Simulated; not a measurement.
# AlN: two normal modes frozen in, part 2 of 2

A grid of calculations on AlN (P6_3mc, No. 186; 8 atoms in the cell), to see where the energy is lowest and how it rises around there.

DFT LDA, scalar-relativistic, plane waves, PAW. Earlier steps stand in the parts before.

**9. The run at (−0.057 Å, −0.045 Å)**

Contents of input.yaml:

```yaml
crystal:
  lattice:
    - [-3.0886152975, 0.0, 0.0]
    - [0.0, 5.3496386204, 0.0]
    - [1.5443076488, -2.6748193102, -4.9435842666]
  atoms:
    - { symbol: Al, position: [1.0177936129, 0.3286521391, 0.9984832199] }
    - { symbol: Al, position: [0.5177936129, 0.8286521391, 0.9984832199] }
    - { symbol: Al, position: [0.230689607, 0.9198310809, 0.4984832199] }
    - { symbol: Al, position: [0.730689607, 0.4198310809, 0.4984832199] }
    - { symbol: "N", position: [0.7916980404, 0.1331219026, 0.6165128553] }
    - { symbol: "N", position: [0.2916980404, 0.6331219026, 0.6165128553] }
    - { symbol: "N", position: [0.0748148149, 0.7333909527, 0.1165128553] }
    - { symbol: "N", position: [0.5748148149, 0.2333909527, 0.1165128553] }
basis:
  ecutwfc: 520.0
kpoints:
  mp_grid: { grid: [8, 8, 8] }
hamiltonian:
  xc: lda
  pseudopotentials: { kind: paw, paw: { folder: soft_1 } }
scf:
  occupations: { method: gaussian, width: 0.05 }
output:
  forces: true
  stress: true
  eigenvalues: true
```

Launch:

```sh
> dft run input.yaml --threads 2 --pin off --max-ram 4096MiB --backend cpu --events-out ev --progress --plain --runs-dir out
```

Standard output (excerpt; [...] marks lines left out):

```text
Warning: <dir> the record states the generating functional pbe (its physics header spells it `PBE`), which answers neither for hamiltonian.xc's functional nor for the lda family's — results may be inconsistent (PPs are generated against a specific XC)
[...]
Warning: RAYON_NUM_THREADS=2 ignored (pool sized by the plan → 2); use --threads N
[...]
Pseudopotentials: kind: paw
Pseudopotential: Al, paw, valence charge 3, recommended cutoff 420 eV (normal), <dir>
Pseudopotential: N, paw, valence charge 5, recommended cutoff 420 eV (normal), <dir>
Functional definition: SPW92
[...]
Crystal: 8 atoms, lattice volume = 81.683 Å³
Basis set: ecut = 520 eV, 2223 PW (Γ)
Bands: 24, of which v1, the nominal top of the filled ones, is band 16 counted from 1 (15 counted from 0)
Symmetry: 4 space group operations
Space group: P21 (ITA 4), of the structure as read, at distance tolerance 4.3e-5 Å
k-points: 150 of 512 (time reversal used)
[...]
SCF iter   1: F=—  HF=-3565.436393 eV  |F-HF|=—  |Δ(HF+E_count)|=         —  Δρ=1.38e-1  dr2=1.88e1  ethr=3.10e-3  ⟨swp⟩=6.7  Hψ=19364  notcnv=0  defer=7
[...]
SCF iter   7: F=-3559.261652 eV  HF=-3559.261652 eV  |F-HF|=7.90e-10  |Δ(HF+E_count)|=   1.09e-8  Δρ=1.85e-6  dr2=1.58e-9  ethr=1.51e-10  ⟨swp⟩=2.0  Hψ=10820  notcnv=0
[...]
SCF converged after 7 iterations
Free energy (F): -3559.261652 eV
[...]
E sigma→0 (E₀):  -3559.261652 eV
Fermi energy:    9.300661 eV
[...]
--- Forces (eV/Å), atoms counted from 1 ---
  atom   1  Al     0.35233766     0.83362236     0.08947540
  atom   2  Al     0.35233766     0.83362236     0.08947540
  atom   3  Al    -0.35233766    -0.83362236     0.08947540
  atom   4  Al    -0.35233766    -0.83362236     0.08947540
  atom   5  N     -0.14723359     0.93022389    -0.08948488
  atom   6  N     -0.14723359     0.93022389    -0.08948488
  atom   7  N      0.14723359    -0.93022389    -0.08948488
  atom   8  N      0.14723359    -0.93022389    -0.08948488
[...]
--- Stress (GPa, compression-positive) ---
        5.646724      -0.009551       0.000000
       -0.009552      -4.315301      -0.000000
        0.000000      -0.000000       0.266083
  P = ⅓ Tr σ = 0.5325 GPa (5.325 kbar)
--- Band table (eV; the first three rows and the last of 150) ---
[... band rows left out ...]
[...]
```

It took 30 s on 2 threads of Arm Neoverse N1, shared host; peak memory 0.54 GiB.

That is 178 meV from the zero.

**10. Grid point (−0.057 Å, 0.045 Å)**

Contents of input.yaml:

```yaml
crystal:
  lattice:
    - [-3.0886152975, 0.0, 0.0]
    - [0.0, 5.3496386204, 0.0]
    - [1.5443076488, -2.6748193102, -4.9435842666]
  atoms:
    - { symbol: Al, position: [1.0177893758, 0.3364935103, 0.9984747457] }
    - { symbol: Al, position: [0.5177893758, 0.8364935103, 0.9984747457] }
    - { symbol: Al, position: [0.2306853699, 0.9119812353, 0.4984747457] }
    - { symbol: Al, position: [0.7306853699, 0.4119812353, 0.4984747457] }
    - { symbol: "N", position: [0.7917062023, 0.1500657812, 0.6165291791] }
    - { symbol: "N", position: [0.2917062023, 0.6500657812, 0.6165291791] }
    - { symbol: "N", position: [0.0748229768, 0.7164633979, 0.1165291791] }
    - { symbol: "N", position: [0.5748229768, 0.2164633979, 0.1165291791] }
basis:
  ecutwfc: 520.0
kpoints:
  mp_grid: { grid: [8, 8, 8] }
hamiltonian:
  xc: lda
  pseudopotentials: { kind: paw, paw: { folder: soft_1 } }
scf:
  occupations: { method: gaussian, width: 0.05 }
output:
  forces: true
  stress: true
  eigenvalues: true
```

Launch:

```sh
> dft run input.yaml --threads 2 --pin off --max-ram 4096MiB --backend cpu --events-out ev --progress --plain --runs-dir out
```

Standard output (excerpt; [...] marks lines left out):

```text
[...]
SCF converged after 7 iterations
Free energy (F): -3559.244933 eV
[...]
E sigma→0 (E₀):  -3559.244933 eV
Fermi energy:    9.301052 eV
[...]
--- Forces (eV/Å), atoms counted from 1 ---
  atom   1  Al     0.30117766    -1.03911351     0.09990662
  atom   2  Al     0.30117766    -1.03911351     0.09990662
  atom   3  Al    -0.30117766     1.03911351     0.09990662
  atom   4  Al    -0.30117766     1.03911351     0.09990662
  atom   5  N     -0.15553409    -1.16804241    -0.09991208
  atom   6  N     -0.15553409    -1.16804241    -0.09991208
  atom   7  N      0.15553409     1.16804241    -0.09991208
  atom   8  N      0.15553409     1.16804241    -0.09991208
[...]
--- Stress (GPa, compression-positive) ---
       -5.222828      -0.344138      -0.000000
       -0.344139       6.776042      -0.000000
       -0.000000      -0.000000       0.274613
  P = ⅓ Tr σ = 0.6093 GPa (6.093 kbar)
--- Band table (eV; the first three rows and the last of 150) ---
  k-point 0: bands = ["-8.0649", "-5.7797", "-5.5664", "-5.5664", "0.9599", "1.2716", "1.2716", "5.6259", "5.6259", "5.8753", "5.8753", "6.0395", "6.3805", "6.7408", "6.9792", "7.1205", "11.4816", "12.2035", "12.2035", "13.8169", "16.3170", "16.3170", "17.6575"]
[...]
```

It took 30 s on 2 threads of Arm Neoverse N1, shared host; peak memory 0.54 GiB.

On the map this point reads 195 meV.

**11. Grid point (−0.057 Å, 0.000 Å)**

Contents of input.yaml:

```yaml
crystal:
  lattice:
    - [-3.0886152975, 0.0, 0.0]
    - [0.0, 5.3496386204, 0.0]
    - [1.5443076488, -2.6748193102, -4.9435842666]
  atoms:
    - { symbol: Al, position: [1.0177914943, 0.3325728247, 0.9984789828] }
    - { symbol: Al, position: [0.5177914943, 0.8325728247, 0.9984789828] }
    - { symbol: Al, position: [0.2306874885, 0.9159061581, 0.4984789828] }
    - { symbol: Al, position: [0.7306874885, 0.4159061581, 0.4984789828] }
    - { symbol: "N", position: [0.7917021214, 0.1415938419, 0.6165210172] }
    - { symbol: "N", position: [0.2917021214, 0.6415938419, 0.6165210172] }
    - { symbol: "N", position: [0.0748188958, 0.7249271753, 0.1165210172] }
    - { symbol: "N", position: [0.5748188958, 0.2249271753, 0.1165210172] }
basis:
  ecutwfc: 520.0
kpoints:
  mp_grid: { grid: [8, 8, 8] }
hamiltonian:
  xc: lda
  pseudopotentials: { kind: paw, paw: { folder: soft_1 } }
scf:
  occupations: { method: gaussian, width: 0.05 }
output:
  forces: true
  stress: true
  eigenvalues: true
```

Launch:

```sh
> dft run input.yaml --threads 2 --pin off --max-ram 4096MiB --backend cpu --events-out ev --progress --plain --runs-dir out
```

Standard output (excerpt; [...] marks lines left out):

```text
Warning: <dir> the record states the generating functional pbe (its physics header spells it `PBE`), which answers neither for hamiltonian.xc's functional nor for the lda family's — results may be inconsistent (PPs are generated against a specific XC)
[...]
Warning: RAYON_NUM_THREADS=2 ignored (pool sized by the plan → 2); use --threads N
[...]
[... 4 set-up lines as earlier in the session ...]
[...]
Crystal: 8 atoms, lattice volume = 81.683 Å³
Basis set: ecut = 520 eV, 2223 PW (Γ)
Bands: 24, of which v1, the nominal top of the filled ones, is band 16 counted from 1 (15 counted from 0)
[... 2 set-up lines as earlier in the session ...]
k-points: 150 of 512 (time reversal used)
[...]
SCF iter   1: F=—  HF=-3565.506424 eV  |F-HF|=—  |Δ(HF+E_count)|=         —  Δρ=1.38e-1  dr2=1.86e1  ethr=3.10e-3  ⟨swp⟩=6.7  Hψ=19393  notcnv=0  defer=6
[...]
SCF iter   7: F=-3559.387074 eV  HF=-3559.387074 eV  |F-HF|=1.01e-9  |Δ(HF+E_count)|=   5.06e-9  Δρ=1.72e-6  dr2=1.59e-9  ethr=9.25e-11  ⟨swp⟩=2.0  Hψ=9564  notcnv=0
[...]
SCF converged after 7 iterations
Free energy (F): -3559.387074 eV
[...]
E sigma→0 (E₀):  -3559.387074 eV
Fermi energy:    9.305739 eV
[...]
--- Forces (eV/Å), atoms counted from 1 ---
  atom   1  Al     0.32577994     0.01562119     0.02361075
  atom   2  Al     0.32577994     0.01562119     0.02361075
  atom   3  Al    -0.32577994    -0.01562119     0.02361075
  atom   4  Al    -0.32577994    -0.01562119     0.02361075
  atom   5  N     -0.15171734     0.00648965    -0.02363252
  atom   6  N     -0.15171734     0.00648965    -0.02363252
  atom   7  N      0.15171734    -0.00648965    -0.02363252
  atom   8  N      0.15171734    -0.00648965    -0.02363252
[...]
--- Stress (GPa, compression-positive) ---
       -0.312385      -0.186576      -0.000000
       -0.186577       0.024154      -0.000000
       -0.000000      -0.000000      -0.008026
  P = ⅓ Tr σ = -0.0988 GPa (-0.988 kbar)
--- Band table (eV; the first three rows and the last of 150) ---
[... band rows left out ...]
[...]
```

Wall time 30 s (2 threads of Arm Neoverse N1, shared host); peak memory 0.54 GiB.

On the map this point reads 53 meV.

**12. The map**

28 points were computed, 21 more follow by symmetry. Energies in meV, from the relaxed high-symmetry cell:

```
amplitude of mode 15 (668 cm⁻¹), largest displacement (Å) ↓, amplitude of mode 4 (239 cm⁻¹), largest displacement (Å) →  −0.086  −0.057  −0.029  0.000  0.029  0.057  0.086
                                                                                                                  0.068     451     389     352    340    352    389    451
                                                                                                                  0.045     258     195     157    145    157    195    258
                                                                                                                  0.023     151      86      48     35     48     86    151
                                                                                                                  0.000     119      53      13      0     13     53    119
                                                                                                                 −0.023     154      86      46     32     46     86    154
                                                                                                                 −0.045     248     178     137    123    137    178    248
                                                                                                                 −0.068     394     323     280    266    280    323    394
```

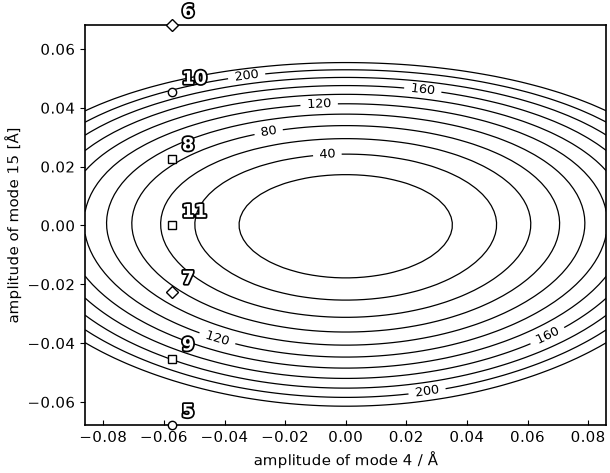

The map; numbers mark the steps of this session that print a point's run. In the figure: contour lines labelled in meV.

On the same grid, pressure (GPa):

```csv
"amplitude of mode 15 (668 cm⁻¹), largest displacement (Å) ↓, amplitude of mode 4 (239 cm⁻¹), largest displacement (Å) →",−0.086,−0.057,−0.029,0.000,0.029,0.057,0.086
0.068,1.43,1.56,1.64,1.66,1.64,1.56,1.43
0.045,0.48,0.61,0.69,0.71,0.69,0.61,0.48
0.023,−0.05,0.07,0.15,0.17,0.15,0.07,−0.05
0.000,−0.22,−0.10,−0.03,0.00,−0.03,−0.10,−0.22
−0.023,−0.05,0.07,0.14,0.16,0.14,0.07,−0.05
−0.045,0.42,0.53,0.60,0.62,0.60,0.53,0.42
−0.068,1.17,1.27,1.33,1.36,1.33,1.27,1.17
```

**13. Outcome**

The summary covers parts 1 to 2.

| quantity | value |
| --- | --- |
| lowest point | (0.000 Å, 0.000 Å), 0 meV |
| highest computed point | (−0.086 Å, 0.068 Å), 451 meV above the lowest |
| modes | 24 from 0 to 734 cm⁻¹ |
| pressure (GPa) | −0.22 at (−0.086 Å, 0.000 Å) to 1.66 at (0.000 Å, 0.068 Å); 0.00 at the lowest point |
| time for all points | 13 min on 2 threads, shared host |

What this shows: The cell is stable against its own zone-centre modes, which says nothing of other wave vectors. The lowest computed point is at (0.000 Å, 0.000 Å), which is the relaxed high-symmetry cell itself. No other kind of well shows on this grid. The highest computed point, (−0.086 Å, 0.068 Å), lies 451 meV above the lowest. Round the minimum the two coordinates are nearly uncoupled. A rigid map gives upper bounds: relaxing the other coordinates can only lower a point.
